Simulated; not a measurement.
# In_Si in SiC (P6_3mc), charge +1, part 2 of 2

One charge state (+1) of a substitutional impurity in SiC (P6_3mc), run in a cell of 108 host atoms with 1 Si taken out and 1 In put in.

Plane-wave PAW DFT, r2SCAN; relaxation and single points of a defect supercell at fixed charge in a uniform background.

So far: The structure; Relaxing the atoms, r2SCAN.

**3. Single point on the relaxed structure**

Level of this step: plane-wave PAW DFT, r2SCAN; single point of a charged defect supercell on the structure relaxed with r2SCAN; PAW set soft_1.

Defect states can disperse in a cell of this size, so the energy is taken again at a 2×2×2 shifted mesh, on the relaxed structure. This run also reports how far each state near the gap is spread, and the spin density at the nuclei.

The sampling is now a 2×2×2 shifted mesh.

Input file qp1_M2.point/input.yaml:

```yaml
crystal:
  checkpoint: "../qp1_M2.relax.run"
  host: checkpoint
total_charge: 1
basis:
  ecutwfc: 500
  xc_grid: 2
hamiltonian:
  xc: r2scan
  pseudopotentials: { kind: paw, paw: { folder: soft_1 } }
kpoints:
  mp_grid: { grid: [2, 2, 2], shift: [0.5, 0.5, 0.5] }
magnetization:
  spin_polarized: true
  initial_magnetization: 2
  spin_locking: { lock_magnetization: hard }
scf:
  occupations: { method: fermi_dirac, width: 0.01 }
  max_iter: 100
output:
  forces: true
  eigenvalues: true
  charged_corrections:
    epsilon: [7.09, 7.09, 7.35]
    static_epsilon: [10.43, 10.43, 10.95]
    defect_position: [0.666667, 0.666667, 0.499722]
  eigenstates: { localisation: true }
  populations: true
  efg: {}
  band_densities: [{ bands: [v1, v1] }, { bands: [c1, c1] }]
  write_density: true
  write_potential: true
  volumetric_format: npy
checkpoint:
  read: "../qp1_M2.relax.run"
  write: "../qp1_M2.point.run"
  compress: false
  write_wavefunctions: false
  write_every: 100000
```

Started as:

```console
dft run input.yaml --threads 4 --pin off --max-ram 15073MiB --backend cpu --events-out ev --progress --plain --runs-dir out
```

Numbers of over 12 decimals in the logs are rounded to 6 here.

Output:

```text
[...]
crystal.checkpoint: the structure is that of <dir>, a `relax` run, at its step 7: its result, under r2scan at a charge of 1 e; 108 atoms read, 0 with a starting moment; crystal.structure_sha256 for this input is
In: output.efg is read without spin–orbit coupling, which moves field gradients at and beside such atoms by some per cent and up to a factor of two; PAW files take it under magnetization.noncollinear and magnetization.spin_orbit
[...]
Crystal: 108 atoms, lattice volume = 1116.095 Å³
Basis set: ecut = 500 eV, 28399 PW (Γ), exchange–correlation on 144×144×240 points (8 copies of the dense FFT grid, shifted against one another)
Bands: 329, of which v1, the nominal top of the filled ones, is band 220 counted from 1 (219 counted from 0)
Symmetry: 1 space group operations
[...]
k-points: 4 of 8 (time reversal used)
[...]
Stability of the state it starts from, as read at its close in the collinear treatment: not read, because the mixer in use, unlike msr1, does not test its closes by its own steps (another_mixer); its run was given moments
Starting moments: Σ|m| = 2 μB on 108 of 108 sites; this step starts from the density that it was given
[...]
SCF iter  13: F=-53109.603027 eV  HF=-53109.603027 eV  |F-HF|=6.33e-10  |Δ(HF+E_count)|=   6.74e-9  Δρ=5.12e-7 (↑4.40e-7 ↓5.12e-7)  dr2=8.37e-9  dr2_τ=6.45e-11  dr2_m=2.88e-10  M=2.000 μB ∫|m|=2.219 μB  ethr=6.36e-12  ⟨swp⟩=7.5  Hψ=12602  notcnv=0
SCF 1 converged in 13 iterations: F = -53109.603027 eV  dr2 = 8.37e-9
[...]
this state was not tested for a lower state beside it, because the mixer in use, unlike msr1, does not test its closes by its own steps (another_mixer; see scf.mixing.algorithm and scf.lower_state_search)
SCF converged after 13 iterations
Magnetization: 2.0000 μB (221.0000 up, 219.0000 down)
Absolute magnetization: 2.2256 μB (∫|ρ↑−ρ↓|, with the PAW one-centre terms)
[...]
Per-site moments (μB) at R_I (Å): [(-2.4119982688307786e-5, 0.775568), (-0.000248793, 0.776426), (-0.000975131, 0.776185), [... 105 left out ...]
Free energy (F): -53109.603027 eV
[...]
Internal energy: -53109.602567 eV  (E = F + TS)
E sigma→0 (E₀):  -53109.602797 eV
Entropy (-TS):   -0.000459 eV (-0.004 meV/atom)
Fermi energy:    9.503687 (↑ 10.854802, ↓ 9.462536) eV
[...]
--- Forces (eV/Å), atoms counted from 1 ---
  atom   1  Si     0.05262303    -0.01142200     0.05954514
  atom   2  Si    -0.01380339     0.02801599    -0.01337113
  [... 2 atoms left out ...]
  atom   5  Si    -0.34510604     0.20351948    -0.29162731
  [... 23 atoms left out ...]
  atom  29  Si     0.09743681    -0.00297261    -0.03999091
  [... 23 atoms left out ...]
  atom  53  Si    -0.27309482     0.24483512    -0.27540136
  [... 5 atoms left out ...]
  atom  59  C      0.34901517    -0.04750662     0.33996066
  [... 11 atoms left out ...]
  atom  71  C      0.07237169    -0.02253145    -0.03933939
  [... 5 atoms left out ...]
  atom  77  Si    -0.13210120    -0.17785551     0.05421946
  [... 11 atoms left out ...]
  atom  89  Si    -0.01311813    -0.09429169    -0.01162508
  [... 11 atoms left out ...]
  atom 101  In    -0.33473906     0.07861458    -0.31354742
  [... 2 atoms left out ...]
  atom 104  C     -0.00167345     0.09211951     0.18635406
  [... 2 atoms left out ...]
  atom 107  C      0.35731566    -0.23620401     0.29092737
  [... 1 atom left out ...]
  max |Σ_I F_I| component: 5.13e-2 eV/Å
--- PAW observables at the nuclei: V_zz in 10²¹ V/m², potentials from the cell's mean, atoms counted from 1 ---
  [... 8 lines on atoms farther from the defect left out ...]
  atom   5  Si V_zz =    -1.001995   η = 0.4796   by run symmetry: allowed
            electrostatic potential = -1361.722493 V   contact ρ = 12850.735710 e/Å³   contact ρ_s (e/Å³): all electrons -0.132555, valence -0.125294
  [... 46 lines on atoms farther from the defect left out ...]
  atom  29  Si V_zz =    -0.900000   η = 0.3481   by run symmetry: allowed
[...]
atom  53  Si V_zz =    -0.981744   η = 0.4035   by run symmetry: allowed
[...]
atom  59  C  V_zz =    +1.473912   η = 0.1089   by run symmetry: allowed
[...]
atom  71  C  V_zz =    +2.096377   η = 0.0547   by run symmetry: allowed
[...]
atom  77  Si V_zz =    -0.921216   η = 0.9829   by run symmetry: allowed
[...]
atom  89  Si V_zz =    -0.919362   η = 0.5954   by run symmetry: allowed
[...]
atom 101  In V_zz =    +5.147620   η = 0.8693   by run symmetry: allowed
[...]
atom 104  C  V_zz =    +1.707458   η = 0.0467   by run symmetry: allowed
[...]
atom 107  C  V_zz =    +1.256812   η = 0.1013   by run symmetry: allowed
[...]
F Makov-Payne    = n/a  (the rows are of the electrons' constant alone; dft place-levels tells what screens the charge)
[...]
--- Band table (eV; the first three rows and the last of 8) ---
[...]
[... further k-points left out ...]
--- Löwdin populations: 108 sites ---
  site symbol       q [e]    m [muB]
     0     Si      2.9249    -0.0013
     1     Si      2.9266    -0.0017
  [... 2 atoms left out ...]
     4     Si      2.9260    -0.0110
  [... 23 atoms left out ...]
    28     Si      2.9348    -0.0075
  [... 23 atoms left out ...]
    52     Si      2.9260    -0.0126
  [... 5 atoms left out ...]
    58      C      4.9338     0.2340
  [... 11 atoms left out ...]
    70      C      4.9020     0.3029
  [... 5 atoms left out ...]
    76     Si      2.9345    -0.0132
  [... 11 atoms left out ...]
    88     Si      2.9359    -0.0089
  [... 11 atoms left out ...]
   100     In     12.1770     0.0985
  [... 2 atoms left out ...]
   103      C      4.9250     0.2342
  [... 2 atoms left out ...]
   106      C      4.9461     0.2066
  [... 1 atom left out ...]
  spilling = 0.009883 (of n_electrons = 440.000000)
--- Band densities, each state counted as filled ---
  window                                       electrons  max residual (eV)  cut levels
  bands: [v1, v1]                    1.000000 + 1.000000             1.4e-4           0
  bands: [c1, c1]                    1.000000 + 1.000000             1.3e-4           0
```

Elapsed: 12 min, on 4 threads of Arm Neoverse V1, shared host; peak memory 9.4 GiB.

Under r2SCAN at a 2×2×2 shifted mesh the largest force component on this structure is 0.36 eV/Å, so it isn't at rest in these settings.

From eigenstates.tsv, first k-point; energies on the run's zero. The participation number counts the atoms that a state is spread over, of 108; bands count from 0.

| spin | band | energy (eV) | occupation | participation | largest share on | share |
| --- | --- | --- | --- | --- | --- | --- |
| down | 213 | 8.790 | 1.00 | 72.1 | C34 | 0.03 |
| down | 214 | 8.870 | 1.00 | 62.4 | C59 | 0.06 |
| down | 215 | 8.917 | 1.00 | 65.1 | C8 | 0.03 |
| down | 216 | 9.059 | 1.00 | 65.6 | C31 | 0.03 |
| down | 217 | 9.099 | 1.00 | 71.5 | C43 | 0.03 |
| down | 218 | 9.203 | 1.00 | 64.0 | C107 | 0.05 |
| down | 219 | 9.518 | 0.00 | 19.3 | C104 | 0.17 |
| down | 220 | 9.652 | 0.00 | 12.7 | C71 | 0.22 |
| down | 221 | 12.411 | 0.00 | 100.3 | Si64 | 0.02 |
| down | 222 | 12.456 | 0.00 | 100.5 | Si4 | 0.02 |
| down | 223 | 12.700 | 0.00 | 97.2 | Si3 | 0.02 |
| up | 215 | 8.859 | 1.00 | 61.7 | C8 | 0.04 |
| up | 216 | 8.970 | 1.00 | 57.9 | C71 | 0.05 |
| up | 217 | 9.041 | 1.00 | 71.1 | C43 | 0.03 |
| up | 218 | 9.114 | 1.00 | 63.4 | C104 | 0.05 |
| up | 219 | 9.221 | 1.00 | 37.5 | C71 | 0.08 |
| up | 220 | 9.323 | 1.00 | 58.2 | C104 | 0.06 |
| up | 221 | 12.394 | 0.00 | 100.5 | Si64 | 0.02 |
| up | 222 | 12.434 | 0.00 | 100.9 | Si87 | 0.02 |
| up | 223 | 12.684 | 0.00 | 97.2 | Si3 | 0.02 |
| up | 224 | 12.705 | 0.00 | 96.8 | Si15 | 0.02 |
| up | 225 | 12.977 | 0.00 | 104.6 | Si75 | 0.01 |

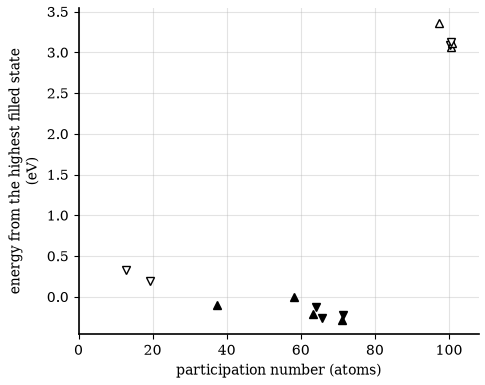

States next to the filling edge at the first k-point: energy against spread. Filled marks are occupied, open marks empty; triangles up and down are the spins.

Under r2SCAN at the first k-point of a 2×2×2 shifted mesh, the highest filled state is spin up, spread over 58 of 108 atoms, and the lowest empty one, 0.20 eV above it, is spin down, spread over 19 of 108 atoms.

Valence electrons by atom (Löwdin), nearest atoms first, with the excess over far atoms of the same element, which can also hold differences between inequivalent host sites (the log counts sites from 0):

| atom | distance from the centre (Å) | electrons | excess |
| --- | --- | --- | --- |
| In101 | 0.01 | 12.177 | - |
| C107 | 2.11 | 4.946 | -0.025 |
| C59 | 2.12 | 4.934 | -0.037 |
| C71 | 2.14 | 4.902 | -0.069 |
| C104 | 2.15 | 4.925 | -0.046 |
| Si29 | 3.09 | 2.935 | 0.001 |
| Si89 | 3.10 | 2.936 | 0.002 |
| Si5 | 3.11 | 2.926 | -0.008 |

The largest moments in the atoms' spheres: C71 0.17, C104 0.14, C59 0.14, C107 0.12, C47 0.07, C35 0.07 μB.

Contact couplings A = (2/3) μ0 ge μB gN μN ρs / (2S h), for each element's most abundant magnetic isotope:

| atom | isotope | distance from the centre (Å) | contact spin density (e/Å³) | A (MHz) |
| --- | --- | --- | --- | --- |
| In101 | 115In | 0.01 | -2.95 | -215.1 |
| C71 | 13C | 2.14 | 0.232 | 19.3 |
| C59 | 13C | 2.12 | 0.167 | 13.9 |
| C104 | 13C | 2.15 | 0.146 | 12.2 |
| C107 | 13C | 2.11 | 0.141 | 11.7 |
| Si63 | 29Si | 3.14 | -0.156 | 10.3 |
| Si65 | 29Si | 3.12 | -0.149 | 9.8 |
| Si77 | 29Si | 3.11 | -0.148 | 9.8 |
| Si53 | 29Si | 3.11 | -0.146 | 9.6 |
| Si5 | 29Si | 3.11 | -0.133 | 8.7 |

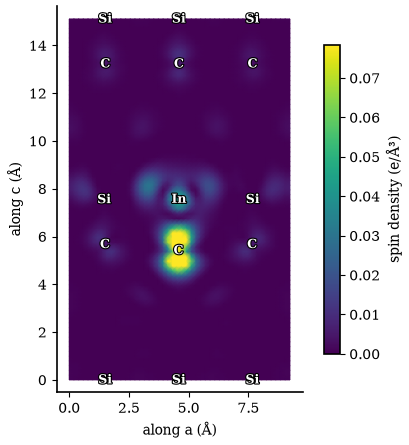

Spin density in the ac plane at fractional y = 0.667, through the centre, with atoms of Si and C and In within 0.45 Å of it.

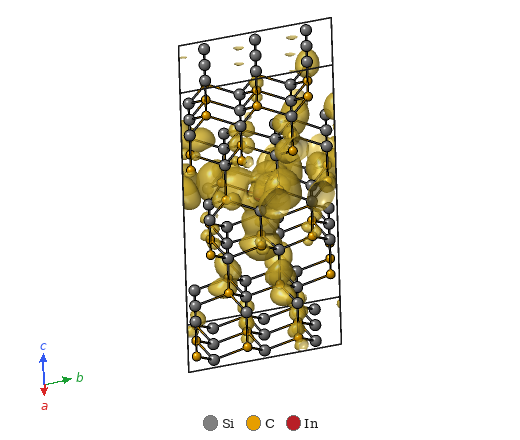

Surface of spin density = 0.0058 e/Å³, which holds about 70 % of the integral of its size.

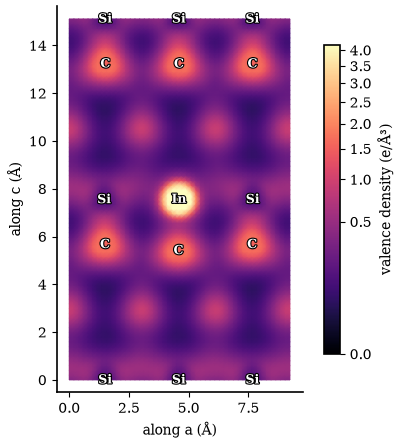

Valence density in the ac plane at fractional y = 0.667, through the centre, with atoms of Si and C and In within 0.45 Å of it. It is the smooth field of the valence electrons, not physical close to the nuclei. The colour scale is stretched toward low values.

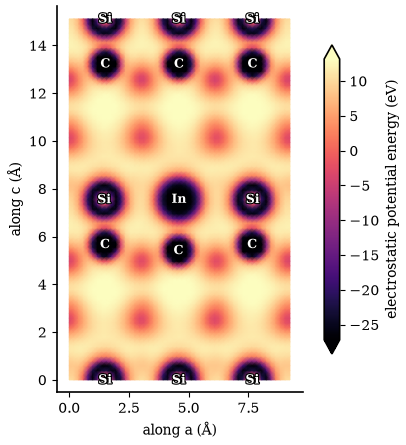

Electrostatic potential energy in the ac plane at fractional y = 0.667, through the centre, with atoms of Si and C and In within 0.45 Å of it. With pseudopotentials it is smooth inside the atoms' cores, unlike the true potential.

From the caveats of place-levels on the r2SCAN run of this state at a 2×2×2 shifted mesh, each cut to its opening words:

- charge +1 (2 μB): it parts from the run at its places by a charge that spreads by about 3.2 Å along one vector (2.6 Å or more is wide), by its potential at epsilon [7.09, 7.09, [...]
- charge +1 (2 μB): a band-filling correction moves a carrier to the host's band edge, which changes its energy by -0.118 eV
- charge +1 (2 μB): the host's ions (past the first shell or, of a walk that freed a part, those that it held) aren't shown at rest: they stand up to 0.059 Å off their sites, 1.93 [...]
- charge +1 (2 μB): its moments are held at its close (magnetization.spin_locking), by a field of 0.016 eV a Bohr magneton, and its energy and levels are of the state that this [...]
- charge +1 (2 μB): flagged: stability check not made

**4. Summary of results**

* charge: +1
* total moment: 2.00 μB, locked in the input
* energy gained in the first finished relaxation of this state as set up: 5.69 eV, from the randomly displaced start
* largest displacement from the ideal sites: 0.26 Å
* neighbours of In101: C 2.10, C 2.12, C 2.15, C 2.15, Si 3.08, Si 3.09, Si 3.11, Si 3.12, Si 3.12, Si 3.13, Si 3.13, Si 3.13, Si 3.13, Si 3.14 Å
* move of In101 off its site: 0.01 Å
* highest filled state at the first k-point: spin up, spread over 58 of 108 atoms
* lowest empty state at the first k-point: 0.20 eV above it, spin down, spread over 19 of 108 atoms
* largest moment in an atom's sphere: 0.17 μB on C71

At charge +1 the cell relaxes by 5.69 eV from its start (a figure that depends in part on that start) in its first finished relaxation; after the last one (r2SCAN) atoms stand up to 0.26 Å from the ideal sites; at the first k-point the highest filled state is spread over 58 of 108 atoms and the lowest empty one lies 0.20 eV above it. place-levels (r2SCAN) holds charge +1 at 2 μB (lowest) and 0 μB (0.00 eV over the lowest), and puts (+1/0) at -0.03 eV (with band filling) above the valence top, with a gap of 2.37 eV. The energy fell by 5.688 eV from the randomly displaced start; against the sites as typed, C71 ends farthest off, by 0.26 Å. Against a neutral run at the same places, place-levels reads the difference in charge as wide (3.23 Å where it is widest against the cell, wide from 2.62 Å); the carrier so read can be that of either run. Under r2SCAN at a 2×2×2 shifted mesh, the place-levels run that reads this state adds a band-filling term of -0.12 eV, which it does where it finds carriers beyond a band edge of the host. Under r2SCAN the spin or a carrier reads as spread out; as far as it is, those hyperfine couplings shrink as the cell grows and aren't those of a centre alone. What this leaves open: r2SCAN makes the gap too small and tends to spread out bound carriers; spin–orbit coupling, which can matter with heavy atoms, is left out; force components of up to 0.36 eV/Å remain in a run at the final settings.

[Logs are printed without paths, hosts, clocks, repeated set-up lines and the standing remarks that a program may print on its own settings, such as how far it seeks lower states.]

[Hosts, paths, dates, database ids (printed as entryN), source tags and the programs' standing remarks are cut or masked in the printed files.]

[A defect's name tells the site on which it was built; relaxed atoms can leave that site.]

[For some hosts the program warned that the k-mesh of the response run may be too coarse for force constants and the static dielectric constant; such warnings are not shown here.]
